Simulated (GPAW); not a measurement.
# Optical response of Sn

Aim: the dielectric function of Sn, and the optical constants that follow from it. The cell comes from an older database entry, whose edges can differ from later determinations, mostly by under a per cent.

Calculated with GPAW 26.7.0; DFT, PBE, plane-wave PAW (GPAW data sets), scalar-relativistic, RPA, optical limit.

The database entry behind the starting cell differs from later determinations by our own check (about 0.3 % short, nanocrystals), so it need not match the best structure at ambient conditions.

**1. The starting structure**

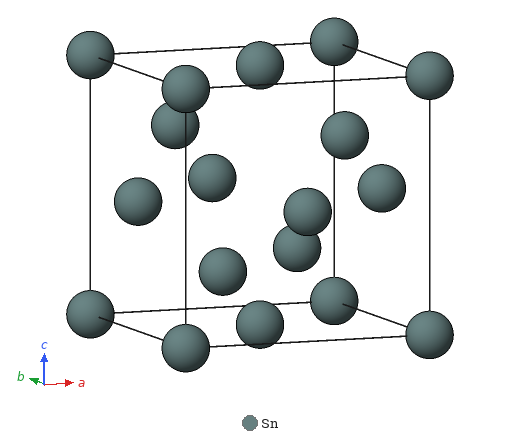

The starting structure, seen slightly off an axis (tin teal). This picture shows the conventional cell, with its axes. Some periodic images of atoms are drawn too.

As a file:

```cif
data_structure
_symmetry_space_group_name_H-M 'P 1'
_symmetry_Int_Tables_number 1
_cell_length_a 4.5726
_cell_length_b 4.5726
_cell_length_c 4.5726
_cell_angle_alpha 60.000
_cell_angle_beta 60.000
_cell_angle_gamma 60.000
_cell_volume 67.61
loop_
_atom_site_label
_atom_site_type_symbol
_atom_site_fract_x
_atom_site_fract_y
_atom_site_fract_z
_atom_site_occupancy
Sn1 Sn 0.75000 0.75000 0.75000 1
Sn2 Sn 0.50000 0.50000 0.50000 1
```

**2. Ground state**

The self-consistent density comes first; it also tells whether there is a gap, which decides the occupations and the need for a Drude term.

This step: DFT, PBE, plane-wave PAW (GPAW data sets), scalar-relativistic, ground state (GPAW 26.7.0).

File gs.py:

```python
from ase import Atoms
from ase.dft.bandgap import bandgap
from gpaw import GPAW, PW, FermiDirac

atoms = Atoms(['Sn', 'Sn'],
              cell=[[0.000000000000, 3.233342800000, 3.233342800000],
                    [3.233342800000, 0.000000000000, 3.233342800000],
                    [3.233342800000, 3.233342800000, 0.000000000000]],
              scaled_positions=[[0.750000000000, 0.750000000000, 0.750000000000],
                                [0.500000000000, 0.500000000000, 0.500000000000]],
              pbc=[True, True, True])
atoms.calc = GPAW(mode=PW(500), xc='PBE', kpts={'size': (6, 6, 6), 'gamma': True},
                  occupations=FermiDirac(0.05), maxiter=150, txt='gs.txt')
print('energy (eV)', atoms.get_potential_energy())
print('Fermi level (eV)', atoms.calc.get_fermi_level())
print('valence electrons', atoms.calc.get_number_of_electrons())
print('gap (eV)', bandgap(atoms.calc, output=None)[0])
print('direct gap (eV)', bandgap(atoms.calc, direct=True, output=None)[0])
atoms.calc.write('gs.gpw')
```

On the command line:

```
> OMP_NUM_THREADS=1 python gs.py
```

Numbers of over 12 decimals in the logs are rounded to 6 here.

The program printed:

```text
__  _  _
 | _ |_)|_||  |
 |__||  | ||/\| - 26.7.0

Versions:
  Python: 3.12.14
  ASE:    3.29.0
  Numpy:  2.5.5
  Scipy:  1.18.1
  Libxc:  7.0.0

Input parameters:
  mode=PW(ecut=500.0),
  kpts=MonkhorstPack(size=(6, 6, 6), gamma=True),
  maxiter=150,
  occupations=Occupations(name='fermi-dirac', width=0.05, fixmagmom=False),
  xc=XC(name='PBE')

Diagonalizing LCAO Hamiltonian
Converting LCAO to pw mode

            Sn

       Sn

Atoms  # Å, Bohr magnetons
|   | symbol |        x |        y |        z |    initial magnetic moments |
| 0 |     Sn | 4.850014 | 4.850014 | 4.850014 | ( 0.0000,  0.0000,  0.0000) |
| 1 |     Sn | 3.233343 | 3.233343 | 3.233343 | ( 0.0000,  0.0000,  0.0000) |

Unit cell  # Å
| periodic |        x |        y |        z |  lengths |    angles |
|      yes | 0.000000 | 3.233343 | 3.233343 | 4.572637 | 60.000000 |
|      yes | 3.233343 | 0.000000 | 3.233343 | 4.572637 | 60.000000 |
|      yes | 3.233343 | 3.233343 | 0.000000 | 4.572637 | 60.000000 |

Number of symmetries: 24
Symmetry operations  # r_c * U_cc + t_c -> r_c
|    | kind |            matrix            |
|  0 |  E   |  1, 0, 0,  0, 1, 0,  0, 0, 1 |
|  1 |  σ   |  1, 0, 0,  0, 0, 1,  0, 1, 0 |
|  2 |  σ   |  1, 0,-1,  0, 1,-1,  0, 0,-1 |
|  3 |  C3  |  1, 0,-1,  0, 0,-1,  0, 1,-1 |
|  4 |  C3  |  1,-1, 0,  0,-1, 1,  0,-1, 0 |
|  5 |  σ   |  1,-1, 0,  0,-1, 0,  0,-1, 1 |
|  6 |  σ   |  0, 1, 0,  1, 0, 0,  0, 0, 1 |
|  7 |  C3  |  0, 1, 0,  0, 0, 1,  1, 0, 0 |
|  8 |  C2  |  0, 1,-1,  1, 0,-1,  0, 0,-1 |
|  9 |  S4  |  0, 1,-1,  0, 0,-1,  1, 0,-1 |
| 10 |  C3  |  0, 0, 1,  1, 0, 0,  0, 1, 0 |
| 11 |  σ   |  0, 0, 1,  0, 1, 0,  1, 0, 0 |
| 12 |  S4  |  0, 0,-1,  1, 0,-1,  0, 1,-1 |
| 13 |  C3  |  0, 0,-1,  0, 1,-1,  1, 0,-1 |
| 14 |  S4  |  0,-1, 1,  1,-1, 0,  0,-1, 0 |
| 15 |  C2  |  0,-1, 1,  0,-1, 0,  1,-1, 0 |
| 16 |  C3  |  0,-1, 0,  1,-1, 0,  0,-1, 1 |
| 17 |  S4  |  0,-1, 0,  0,-1, 1,  1,-1, 0 |
| 18 |  S4  | -1, 1, 0, -1, 0, 1, -1, 0, 0 |
| 19 |  C3  | -1, 1, 0, -1, 0, 0, -1, 0, 1 |
| 20 |  C3  | -1, 0, 1, -1, 1, 0, -1, 0, 0 |
| 21 |  S4  | -1, 0, 1, -1, 0, 0, -1, 1, 0 |
| 22 |  σ   | -1, 0, 0, -1, 1, 0, -1, 0, 1 |
| 23 |  C2  | -1, 0, 0, -1, 0, 1, -1, 1, 0 |

BZ-sampling:
  Number of BZ points: 216
  Number of IBZ points: 16

  Monkhorst-Pack size: [6, 6, 6]
  Monkhorst-Pack shift: [0.083333, 0.083333, 0.083333]

K-points  # in reciprocal-cell coordinates
|     |                                coordinates |     weight |
|   0 | (  0.00000000,   0.00000000,   0.00000000) | 0.00462963 |
|   1 | (  0.16666667,   0.16666667,   0.00000000) | 0.02777778 |
|   2 | (  0.16666667,   0.16666667,   0.16666667) | 0.03703704 |
|   3 | (  0.33333333,   0.16666667,   0.16666667) | 0.05555556 |
|   4 | (  0.33333333,   0.33333333,  -0.33333333) | 0.05555556 |
|   5 | (  0.33333333,   0.33333333,   0.00000000) | 0.02777778 |
|   6 | (  0.33333333,   0.33333333,   0.16666667) | 0.11111111 |
|   7 | (  0.33333333,   0.33333333,   0.33333333) | 0.03703704 |
|   8 | (  0.50000000,   0.33333333,  -0.33333333) | 0.11111111 |
|   9 | (  0.50000000,   0.33333333,  -0.16666667) | 0.05555556 |
| ... |                                            |            |
|  15 | (  0.50000000,   0.50000000,   0.50000000) | 0.01851852 |

Plane wave coefficients: 1759
Cutoff: 500.0 eV

Spin-components: 1 (collinear spins)
Bands:           18
Projectors:      12
Spin-degeneracy: 2
Datatype:        complex128

Parallelization:
  kpt:    1
  domain: 1
  band:   1

Density:
  Valence electrons: 28.0
  Components: 1
  Grid points: [24 24 24]
  Charge: 0.0  # |e|

Potential:
  Grid points: [24 24 24]

species:
  Sn:
    name:    Tin
    id:
    Z:       50.0
    valence: 14
    core:    36
    charge:  0.0  # [|e|]
    compensation charges:
      type: gauss
      rc: 0.38  # [Å]
      lmax: 2
    cutoffs:
      filter: 2.23  # [Å]
      core: 2.35  # [Å]
    projectors
    | kind |    occ | energy [eV] | rcut [Å] |
    |   5s |  2.000 |     -10.538 |    1.201 |
    |   5p |  2.000 |      -3.696 |    1.270 |
    |   4d | 10.000 |     -25.845 |    1.185 |
    |    s |        |      16.674 |    1.201 |
    |    p |        |      23.515 |    1.270 |
    |    d |        |       1.367 |    1.185 |

    Using partial waves for Sn as LCAO basis

Reference energy: -336021.386614  # eV

eigensolver:
  PPCG
  Converge bands: occupied
  niter=2

density mixing:
  MSR1-Mixer
  Pratt-step length: 0.05
  Maximum mixing coefficient: 0.75
  Old densities: 10
  SVD Regularization: 0.005
  Good broyden scale: 1.0
  Trust region scale: 1.0
  Backstep threshold: 4.0
  History deletion threshold: 6.0
  Fourier metric: weight=20.0, sigma=0.015

occupation numbers:
  Fermi-Dirac:
    width: 0.0500  # eV

poisson solver:
  ecut: 4000.0  # eV

xc functional:
  name: PBE with 2 nearest neighbor stencil

convergence criteria:
- Maximum [total energy] change in last 3 cyles: 0.0005 eV / valence electron
- Maximum integral of absolute [dens]ity change: 0.0001 electrons / valence electron
- Maximum integral of absolute [eigenst]ate change: 4e-08 eV^2 / valence electron
maximum number of iterations: 150

SCF iterations
|iter     |      energy | eigst |  dens |
|iter:   1||   -8.037645 | +0.05 |       |
|iter:   2||   -8.042584 | -2.08 | -1.44 |
|iter:   3||   -8.013294 | -2.47 | -1.47 |
|iter:   4||   -8.017447 | -2.97 | -1.95 |
|iter:   5||   -8.018587c| -4.03 | -2.55 |
|iter:   6||   -8.018730c| -5.02 | -3.08 |
|iter:   7||   -8.018732c| -6.46 | -4.23c|
|iter:   8||   -8.018733c| -7.02 | -4.60c|
|iter:   9||   -8.018733c| -7.59c| -5.03c|

Converged in 9 steps
SCF loop duration: 8.409 s (0.934 s/step)
Energy contributions relative to reference atoms: (reference = -336021.386614)

Energy contributions:
  Kinetic:          12.165079
  Coulomb:         -11.084774
  Zero:              0.054372
  External:          0.000000
  Xc:               -9.152324
  Entropy:          -0.002172
  Spinorbit:         0.000000
  ----------------------------
  Free energy:      -8.019819
  Extrapolated:     -8.018733

dipole moment: (4.496911, 4.496911, 4.496911)  # |e|*Ang

Fermi level: 5.060
Eigenvalues  # (at kpt = [0.000, 0.000, 0.000])
| band index |      eig [eV] | occ [0-2] |
|          0 |       -16.627 |     2.000 |
|        ... |               |           |
|          4 |       -16.568 |     2.000 |
|          5 |       -16.248 |     2.000 |
|          6 |       -16.248 |     2.000 |
|          7 |       -16.248 |     2.000 |
|          8 |       -16.240 |     2.000 |
|          9 |       -16.240 |     2.000 |
|         10 |        -5.593 |     2.000 |
|         11 |         4.526 |     2.000 |
|         12 |         5.144 |     0.317 |
|         13 |         5.144 |     0.317 |
|         14 |         5.144 |     0.317 |
|         15 |         7.220 |     0.000 |
|         16 |         7.220 |     0.000 |
|         17 |         7.220 |     0.000 |

No gap
No difference between direct/indirect transitions

--- standard output ---
energy (eV) -8.018733
Fermi level (eV) 5.060117
valence electrons 28.0
gap (eV) 0.0
direct gap (eV) 0.0
```

Wall time 9.9 s (1 thread of Arm Neoverse V1, shared host); peak memory 0.15 GiB.

Numbers from this step:

```
energy       : -8.019 eV
Fermi energy : 5.060 eV
electrons    : 28
```

There are states at the Fermi level within the smearing, so the occupations stay smeared and the carriers get a Drude term.

**3. Bands for the response**

At the fixed density, many empty bands are solved on the mesh of the response, since the spectrum sums over them.

This step: DFT, PBE, plane-wave PAW (GPAW data sets), scalar-relativistic, bands at fixed density (GPAW 26.7.0).

File nscf.py:

```python
from ase.dft.bandgap import bandgap
from gpaw import GPAW, FermiDirac

calc = GPAW('gs.gpw').fixed_density(kpts={'size': (12, 12, 12), 'gamma': True}, nbands=52, convergence={'bands': 46},
                                    occupations=FermiDirac(0.05), txt='nscf.txt')
print('gap (eV)', bandgap(calc, output=None)[0])
print('direct gap (eV)', bandgap(calc, direct=True, output=None)[0])
print('top band over the Fermi level (eV)', min(calc.get_eigenvalues(kpt=k)[45] for k in range(len(calc.get_ibz_k_points()))) - calc.get_fermi_level())
calc.write('full.gpw', mode='all')
```

On the command line:

```
> OMP_NUM_THREADS=1 python nscf.py
```

The program printed:

```text
Diagonalizing LCAO Hamiltonian
Converting LCAO to pw mode
convergence criteria:
- Maximum integral of absolute [eigenst]ate change: 4e-08 eV^2 / valence electron
maximum number of iterations: 150

SCF iterations
|iter     |      energy | eigst |  dens |
|iter:   1||             | +3.60 |       |
|iter:   2||             | +2.19 |       |
|iter:   3||             | +1.26 |       |
|iter:   4||             | +0.15 |       |
|iter:   5||             | -0.77 |       |
|iter:   6||             | -1.66 |       |
|iter:   7||             | -2.40 |       |
|iter:   8||             | -3.25 |       |
|iter:   9||             | -3.99 |       |
|iter:  10||             | -4.81 |       |
|iter:  11||             | -5.53 |       |
|iter:  12||             | -6.32 |       |
|iter:  13||             | -6.96 |       |
|iter:  14||             | -7.52c|       |
SCF steps: 14
  __  _  _
 | _ |_)|_||  |
 |__||  | ||/\| - 26.7.0

Versions:
  Python: 3.12.14
  ASE:    3.29.0
  Numpy:  2.5.5
  Scipy:  1.18.1
  Libxc:  7.0.0

Input parameters:
  mode=PW(ecut=500.0),
  convergence={'bands': 46},
  gpts=array([24, 24, 24]),
  kpts=MonkhorstPack(size=(12, 12, 12), gamma=True),
  maxiter=150,
  nbands=52,
  occupations=Occupations(name='fermi-dirac', width=0.05, fixmagmom=False),
  parallel={},
  xc=XC(name='PBE')

--- standard output ---
gap (eV) 0.0
direct gap (eV) 0.0
top band over the Fermi level (eV) 28.092732
```

Wall time 2.7 min (1 thread); peak memory 0.27 GiB.

**4. Dielectric function, RPA**

Transitions between filled and empty bands, summed over the zone, give the optical response, so mesh, band count and broadening shape it.

The induced potential is part of this response.

This step: DFT, PBE, plane-wave PAW (GPAW data sets), scalar-relativistic, RPA, optical limit (GPAW 26.7.0).

File df.py:

```python
from gpaw.response.df import DielectricFunction

df = DielectricFunction('full.gpw', frequencies={'type': 'nonlinear', 'domega0': 0.03, 'omega2': 8},
                        ecut=50,
                        eta=0.15,
                        nbands=46,
                        rate=0.05,
                        txt='df.txt')
for direction in ['x']:
    df.get_dielectric_function(xc='RPA', direction=direction, filename=f'df_{direction}.csv')
```

On the command line:

```
> OMP_NUM_THREADS=1 python df.py
```

The program printed:

```text
Using integrator: PointIntegrator
NonLinearFrequencyDescriptor(from 0.000 to 53.918 eV, 475 points)
Nonperiodic BCs:  [False False False]
Using integrator: PointIntegrator
NonLinearFrequencyDescriptor(from 0.000 to 53.918 eV, 475 points)
Nonperiodic BCs:  [False False False]
Using integrator: PointIntegrator

Calculating chi0 body with:
    Ground state adapter containing:
    Number of spins: 1
    Number of kpoints: 1728
    Number of irreducible kpoints: 72
    Number of completely occupied states: 11
    Number of partially occupied states: 15

    Linear response parametrization:
    q_c: [0.0, 0.0, 0.0]
    Number of frequency points: 475
    Planewave cutoff: 50.0
    Number of bands: 46
    Number of planewaves: 59
    Broadening (eta): 0.15

Integrating chi0 body.

Symmetries of q_c:
    Direct symmetries (Uq -> q): 24
    Indirect symmetries (TUq -> q): 24
In total 48 allowed symmetries.

72 groups of equivalent kpoints. 95.833333% reduction.

Integral kind: spectral function

Calculating chi0 optical extensions with:
    Ground state adapter containing:
    Number of spins: 1
    Number of kpoints: 1728
    Number of irreducible kpoints: 72
    Number of completely occupied states: 11
    Number of partially occupied states: 15

    Linear response parametrization:
    Number of frequency points: 475
    Planewave cutoff: 50.0
    Number of bands: 46
    Number of planewaves: 59
    Broadening (eta): 0.15
Integrating chi0 head and wings.

Symmetries of q_c:
    Direct symmetries (Uq -> q): 24
    Indirect symmetries (TUq -> q): 24
In total 48 allowed symmetries.

72 groups of equivalent kpoints. 95.833333% reduction.

Integral kind: spectral function wings

Calculating drude chi0 with:
    Number of frequency points:475
    Plasma frequency decay rate: 0.05 eV

    Ground state adapter containing:
    Number of spins: 1
    Number of kpoints: 1728
    Number of irreducible kpoints: 72
    Number of completely occupied states: 11
    Number of partially occupied states: 15

Symmetries of q_c:
    Direct symmetries (Uq -> q): 24
    Indirect symmetries (TUq -> q): 24
In total 48 allowed symmetries.

72 groups of equivalent kpoints. 95.833333% reduction.

Integral kind: intraband
Plasma frequency:
[[0.81-0.j 0.  -0.j 0.  +0.j]
 [0.  -0.j 0.81-0.j 0.  -0.j]
 [0.  +0.j 0.  -0.j 0.81-0.j]]
```

Run time: 28 s. Hardware: 1 thread; peak memory 0.27 GiB.

The Im ε, E ∥ x has structure finer than the step of the table below, so its rows give means over 1 eV, whole bins alone (the curve runs from 0.305 to 14.0 eV). Peaks (eV: height): 1.1: 26.1, 3.3: 20.1.

Sum at mesh points, not converged in k. Table of Im ε, E ∥ x by photon energy; means over each step:

| photon energy (eV) | Im ε, E ∥ x |
| --- | --- |
| 1 | 17.9 |
| 2 | 13.8 |
| 3 | 18.1 |
| 4 | 12.7 |
| 5 | 6.10 |
| 6 | 2.77 |
| 7 | 2.07 |
| 8 | 1.35 |
| 9 | 0.960 |
| 10 | 0.664 |
| 11 | 0.508 |
| 12 | 0.358 |
| 13 | 0.298 |

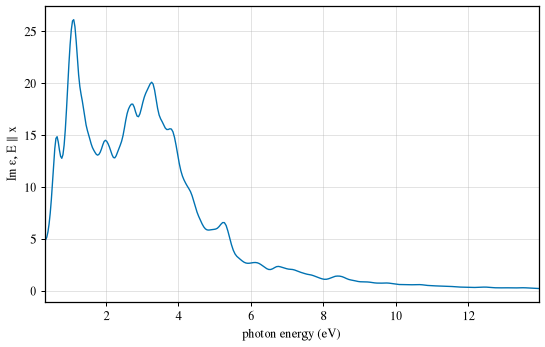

Im ε, E ∥ x, plotted against photon energy.

Values under 1 per cm are given as 1; sum at mesh points, not converged in k. Absorption coefficient, E ∥ x against photon energy:

| photon energy (eV) | absorption coefficient, E ∥ x (1/cm) |
| --- | --- |
| 1.01 | 2.3e5 |
| 1.99 | 4.0e5 |
| 3.02 | 7.9e5 |
| 3.98 | 1.3e6 |
| 4.98 | 1.2e6 |
| 6.02 | 1.2e6 |
| 6.99 | 1.2e6 |
| 8.03 | 1.1e6 |
| 9.02 | 1.1e6 |
| 10.03 | 9.7e5 |
| 11.03 | 8.6e5 |
| 12.02 | 6.8e5 |
| 13.00 | 5.2e5 |

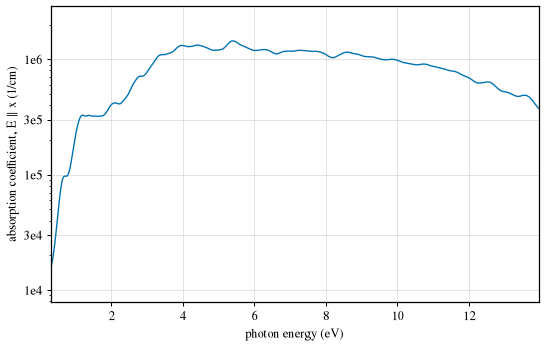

Absorption coefficient, E ∥ x against photon energy.

The Im ε, E ∥ x has structure finer than the step of the table below, so its rows give means over 1 eV, whole bins alone (the curve runs from 0.305 to 14.0 eV). Peaks (eV: height): without local fields 1.1: 27.5, 3.2: 23.8; with local fields 1.1: 26.1, 3.3: 20.1.

Sum at mesh points, not converged in k. Im ε, E ∥ x against photon energy; means over each step:

| photon energy (eV) | without local fields | with local fields |
| --- | --- | --- |
| 1 | 18.8 | 17.9 |
| 2 | 15.5 | 13.8 |
| 3 | 21.4 | 18.1 |
| 4 | 13.6 | 12.7 |
| 5 | 6.30 | 6.10 |
| 6 | 2.80 | 2.77 |
| 7 | 2.20 | 2.07 |
| 8 | 1.40 | 1.35 |
| 9 | 0.913 | 0.960 |
| 10 | 0.678 | 0.664 |
| 11 | 0.467 | 0.508 |
| 12 | 0.348 | 0.358 |
| 13 | 0.264 | 0.298 |

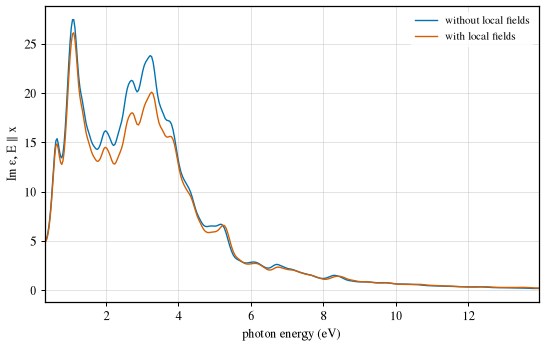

Im ε, E ∥ x, plotted against photon energy.

Sum at mesh points, not converged in k. Reflectivity at normal incidence, E ∥ x against photon energy; read off at these points:

| photon energy (eV) | reflectivity at normal incidence, E ∥ x (%) |
| --- | --- |
| 0.50 | 48.8 |
| 1.00 | 52.6 |
| 1.08 | 53.3 |
| 1.50 | 43.9 |
| 2.00 | 42.9 |
| 2.50 | 44.1 |
| 3.00 | 47.7 |
| 3.50 | 53.6 |
| 4.00 | 59.4 |
| 4.50 | 61.0 |
| 5.00 | 53.4 |
| 5.50 | 66.5 |
| 5.56 | 66.9 |
| 6.00 | 59.3 |
| 6.50 | 57.8 |
| 7.00 | 52.9 |
| 7.50 | 55.4 |
| 7.91 | 57.5 |
| 8.00 | 56.6 |
| 8.50 | 48.6 |
| 9.00 | 54.4 |
| 9.50 | 51.6 |
| 10.00 | 51.0 |
| 10.50 | 44.9 |
| 11.00 | 45.8 |
| 11.50 | 43.2 |
| 12.00 | 40.6 |
| 12.50 | 31.9 |
| 13.00 | 27.4 |
| 13.50 | 21.9 |

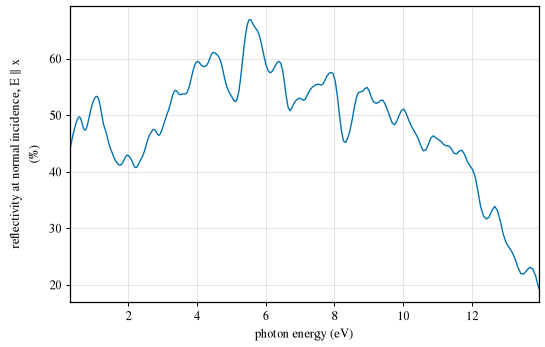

Reflectivity at normal incidence, E ∥ x, plotted against photon energy.

Sum at mesh points, not converged in k. Loss function −Im 1/ε at q → 0, E ∥ x against energy loss; read off at these points:

| energy loss (eV) | loss function −Im 1/ε at q → 0, E ∥ x |
| --- | --- |
| 1.0 | 0.0202 |
| 2.0 | 0.0490 |
| 3.0 | 0.0505 |
| 4.0 | 0.0614 |
| 5.0 | 0.114 |
| 6.0 | 0.143 |
| 7.0 | 0.213 |
| 8.0 | 0.280 |
| 9.0 | 0.375 |
| 10.0 | 0.589 |
| 11.0 | 0.987 |
| 12.0 | 2.01 |
| 13.0 | 3.40 |
| 13.9 | 3.76 |

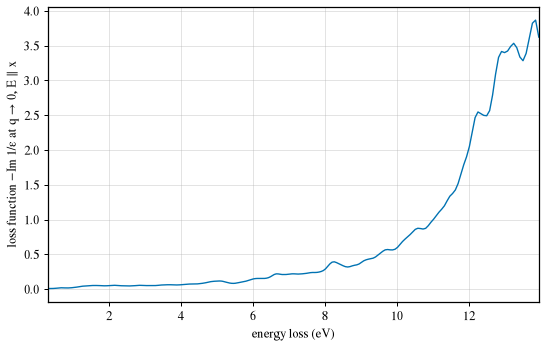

Loss function −Im 1/ε at q → 0, E ∥ x, plotted against energy loss.

At chosen wavelengths:

| wavelength (nm) | n | k | R (%) | 1/α |
| --- | --- | --- | --- | --- |
| 1550 | 5.19 | 1.251 | 47.9 | 99 nm |
| 633 | 3.69 | 1.955 | 42.8 | 26 nm |
| 532 | 3.65 | 1.840 | 41.7 | 23 nm |
| 405 | 3.50 | 2.670 | 48.9 | 12 nm |
| 308 | 1.90 | 3.219 | 59.5 | 7.6 nm |
| 248 | 1.25 | 2.379 | 53.4 | 8.3 nm |
| 193 | 0.60 | 1.820 | 59.3 | 8.4 nm |

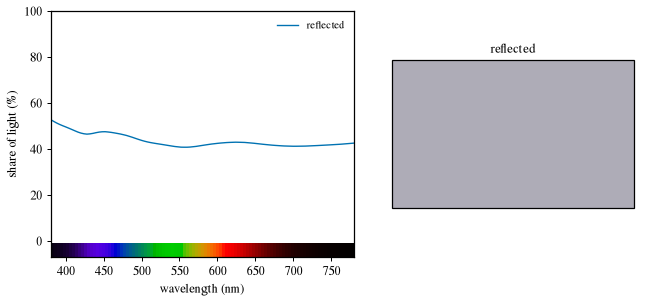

Light reflected across the visible range, with the colour that it makes of daylight (sRGB).

A polished face would reflect 42 % of daylight and look light grey (CIE x = 0.305, y = 0.315 under D65).

**5. Summary of results**

What this shows: At this level (PBE, RPA) Sn is a metal. The mesh is too coarse to trust the carriers' weight, the reflectivity or the colour to better than tens of per cent. A polished face would reflect 42 % of daylight and look light grey (CIE x = 0.305, y = 0.315 under D65). The carriers' damping of 0.05 eV is typed, not computed; it shapes the response at the lowest energies. Spin-orbit coupling is left out although heavy atoms are present. GPAW's carrier term has the form −ωp²/(ω + i·rate)², which damps like twice the rate and fails at low energy, so the curves leave the lowest energies out. The sum runs over mesh points 0.14 Å⁻¹ apart with no interpolation, so peaks are partly noise of the mesh, and the Drude plasma energy, a sum over the Fermi surface, isn't converged.

[Machine, clock and banner lines and Python warnings are left out of the logs.]

[Logs are printed without paths, hosts, clocks, repeated set-up lines and the standing remarks that a program may print on its own settings, such as how far it seeks lower states.]

[Hosts, paths, dates, database ids (printed as entryN), source tags and the programs' standing remarks are cut or masked in the printed files.]
